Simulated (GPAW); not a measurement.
# A GW run on GaN (P6_3mc) in GPAW, with inputs changed

Aim: change inputs of a GW run on GaN (P6_3mc) and see what moves.

Program: GPAW 26.7.0. Level of theory: PBE and many-body steps on it, plane waves. Results are calculated unless marked as measured.

The database entry behind the starting cell differs from later determinations by our own check (about 0.3 % short, ideal inner coordinate), so it need not match the best structure at ambient conditions.

## Step 1: Set-up

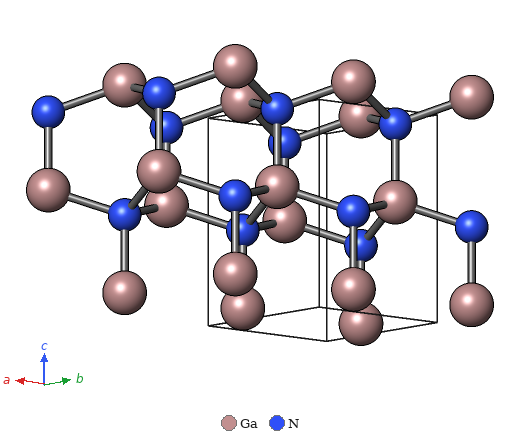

The cell as given, from a free direction (gallium pink, nitrogen blue). 3×2×1 cells are drawn. Some periodic images of atoms are drawn too.

Structure file:

```
Ga N
1.0
     3.18000    0.00000    0.00000
    -1.59000    2.75396    0.00000
     0.00000    0.00000    5.16600
Ga N
2 2
Direct
  0.33333 0.66667 0.00000
  0.66667 0.33333 0.50000
  0.33333 0.66667 0.37500
  0.66667 0.33333 0.87500
```

The cell and positions come from the Crystallography Open Database and are kept as given unless a step says otherwise.

## Step 2: Base

This step: GPAW 26.7.0; G0W0 on PBE, plane waves, PAW.

Now the one-shot GW correction: screening in the RPA, then the self-energy of the levels asked for.

run.py

```python
import json
import numpy as np
from gpaw.mpi import world
from gpaw.response.g0w0 import G0W0

gw = G0W0('full.gpw',
    filename='gw',
    kpts=[0],
    bands=(6, 10),
    ecut=75,
    nbands=66,
    integrate_gamma='WS',
    ppa=True)
gw.calculate()
res = {mode: {k: v for k, v in r.items() if k != 'sigma_eskwn'}
       for mode, r in gw.all_results.items()}

if world.rank == 0:
    with open('result.json', 'w') as f:
        json.dump(res, f, default=lambda x: x.tolist())
```

The run is started by

```bash
> mpirun -n 4 gpaw python run.py
```

Numbers of over 12 decimals in the logs are rounded to 6 here.

Output:

```text
Using integrator: PointIntegrator
FrequencyGridDescriptor(from 0.000+0.000j to 0.000+27.211j eV, 2 points)
Nonperiodic BCs:  [False False False]
Using integrator: PointIntegrator
FrequencyGridDescriptor(from 0.000+0.000j to 0.000+27.211j eV, 2 points)
Nonperiodic BCs:  [False False False]
  ___  _ _ _
 |   || | | |
 | | || | | |
 |__ ||_____|
 |___|

BZ k-points: Symmetries present (total): 6

  [... matrices ...]
144 k-points: 6 x 6 x 4 Monkhorst-Pack grid + [1/12,1/12,1/8]
24 k-points in the irreducible part of the Brillouin zone
       k-points in crystal coordinates                weights
   0:     0.00000000    0.00000000    0.00000000          1/144
   1:     0.00000000    0.00000000    0.25000000          2/144
   2:     0.00000000    0.00000000    0.50000000          1/144
   3:     0.16666667    0.00000000   -0.25000000          6/144
   4:     0.16666667    0.00000000    0.00000000          6/144
   5:     0.16666667    0.00000000    0.25000000          6/144
   6:     0.16666667    0.00000000    0.50000000          6/144
   7:     0.33333333   -0.16666667    0.00000000          6/144
   8:     0.33333333   -0.16666667    0.25000000         12/144
   9:     0.33333333   -0.16666667    0.50000000          6/144
          ...
  23:     0.50000000    0.50000000    0.50000000          3/144

Distributing spins, k-points and bands (1 x 1 x 4) over 4 processes
Number of blocks: 1

Quasi particle states:
k-points (IBZ indices): [0]
Band range: (6, 10)
  [... matrices ...]
Computational parameters:
Plane wave cut-off: 75 eV
Number of bands: 66
Coulomb cutoff: None
Broadening: 0.1 eV

fxc modes: GW
Kernel: RPA
Using Godby-Needs plasmon-pole approximation:
  Fitting energy: i*E0, E0 = 1.000 Hartree
Summing all q:

Calculating screened Coulomb potential
No Coulomb truncation
FrequencyGridDescriptor(from 0.000+0.000j to 0.000+27.211j eV, 2 points)
Removing empty qpoint cache files...

Calculating chi0 body with:
    Ground state adapter containing:
    Number of spins: 1
    Number of kpoints: 144
    Number of irreducible kpoints: 24
    Number of completely occupied states: 8
    Number of partially occupied states: 8
    Occupied states memory: 1.1865234375 M / cpu

    Linear response parametrization:
    q_c: [1.3877787807814457e-17, 1.3877787807814457e-17, 0.0]
    Number of frequency points: 2
    Planewave cutoff: 75.0
    Number of bands: 66
    Number of planewaves: 67
    Broadening (eta): 1e-06
    comm.size: 4
    kncomm.size: 4
    blockcomm.size: 1

    Memory estimate of potentially large arrays:
        chi0_wGG: 0.136993 M / cpu
Integrating chi0 body.

Symmetries of q_c:
    Direct symmetries (Uq -> q): 6
    Indirect symmetries (TUq -> q): 6
In total 12 allowed symmetries.

  [... matrices ...]
24 groups of equivalent kpoints. 83.333333% reduction.

Integral kind: response function
Integrating chi0 head and wings.

Symmetries of q_c:
    Direct symmetries (Uq -> q): 6
    Indirect symmetries (TUq -> q): 6
In total 12 allowed symmetries.

  [... matrices ...]
24 groups of equivalent kpoints. 83.333333% reduction.

Integral kind: response function wings

Calculating chi0 body with:
    Ground state adapter containing:
    Number of spins: 1
    Number of kpoints: 144
    Number of irreducible kpoints: 24
    Number of completely occupied states: 8
    Number of partially occupied states: 8
[... the further q-points ...]

Results:
f:      Occupation numbers
eps:     KS-eigenvalues [eV]
vxc:     KS vxc [eV]
exx:     Exact exchange [eV]
sigma:   Self-energies [eV]
dsigma:  Self-energy derivatives
Z:       Renormalization factors
qp:      QP-energies [eV]

k-point 0 (0): (0.000, 0.000, 0.000)                GW
band       f     eps     vxc     exx   sigma  dsigma       Z      qp
                                                                   GW
   6   1.000   6.574 -19.044 -22.397   3.144  -0.265   0.790   6.408
   7   1.000   6.574 -19.044 -22.397   3.143  -0.265   0.790   6.408
   8   0.000   8.624 -15.767 -11.504  -2.927  -0.217   0.822   9.721
   9   0.000  10.965 -15.203 -10.099  -3.599  -0.207   0.828  12.211
```

Elapsed: 72 s, on 4 MPI ranks of Arm Neoverse V1, shared host; peak memory 1.1 GiB.

Numbers from this step:

```yaml
g0w0_gap_on_the_points_computed: 3.313 eV
least_direct_g0w0_gap_on_the_computed_points: 3.313 eV
z_at_the_valence_top: 0.7903
z_at_the_conduction_bottom: 0.8215
starting_gap_on_the_mesh: 2.050 eV
k_of_the_valence_top: 0, 0, 0
k_of_the_conduction_bottom: 0, 0, 0
```

The gap on the mesh goes from 2.05 eV to 3.31 eV, a correction of +1.26 eV.

## Step 3: Unknown kernel

This step: G0W0 with a vertex from the B3LYP kernel on PBE, plane waves, PAW.

run.py, as its differences from that of step 2:

```diff
@@ -9,6 +9,7 @@
     bands=(6, 10),
-    ecut=75,
-    nbands=66,
+    ecut=100,
+    nbands=102,
     integrate_gamma='WS',
-    ppa=True)
+    ppa=True,
+    xc='B3LYP')
 gw.calculate()
```

The run is started by

```bash
> mpirun -n 4 gpaw python run.py
```

Output:

```text
Using integrator: PointIntegrator
FrequencyGridDescriptor(from 0.000+0.000j to 0.000+27.211j eV, 2 points)
Nonperiodic BCs:  [False False False]
Using integrator: PointIntegrator
FrequencyGridDescriptor(from 0.000+0.000j to 0.000+27.211j eV, 2 points)
Nonperiodic BCs:  [False False False]

--- the script ended with ---
AttributeError: 'XCFlags' object has no attribute 'xc'
```

It took 12 s on 4 MPI ranks; peak memory 0.58 GiB.

The run stopped with an error after 12 s.

The program's words: AttributeError: 'XCFlags' object has no attribute 'xc'

The fault put into this input: unknown kernel.

## Step 4: The runs together

Times are wall times on 4 MPI ranks of Arm Neoverse V1, shared host, good to a factor of about two.

| run | mesh | bands | screening cutoff (eV) | DFT gap (eV) | gap on the mesh (eV) | direct (eV) | time |
| --- | --- | --- | --- | --- | --- | --- | --- |
| base | 6×6×4 | 66 | 75 | 2.050 | 3.313 | 3.313 | 72 s |

## Step 5: Outcome

* base: 3.313 eV
* known limits: not at the basis limit; no spin-orbit coupling

What this shows: Bands and cutoff are finite, so the gap is not at the basis limit. The miss can reach some tenths of an eV and take either sign; the mesh is an error of its own. These stock PAW sets were not made for GW; the filled d or f shell of Ga lies in the frozen core, which bears on start and correction. In the G0W0 run levels were corrected at 1 k point alone, so a gap called «on the mesh» is the least over those, and an edge elsewhere would be missed. The many-body steps are scalar-relativistic: spin-orbit coupling is not in them.

[Paths, hosts, dates, memory and timing lines, banners, echoed tables and standing remarks are left out of the program output.]

[Logs are printed without paths, hosts, clocks, repeated set-up lines and the standing remarks that a program may print on its own settings, such as how far it seeks lower states.]

[Runs of the session that timed out or met a known fault of the program may be left out.]

[Hosts, paths, dates, database ids (printed as entryN), source tags and the programs' standing remarks are cut or masked in the printed files.]
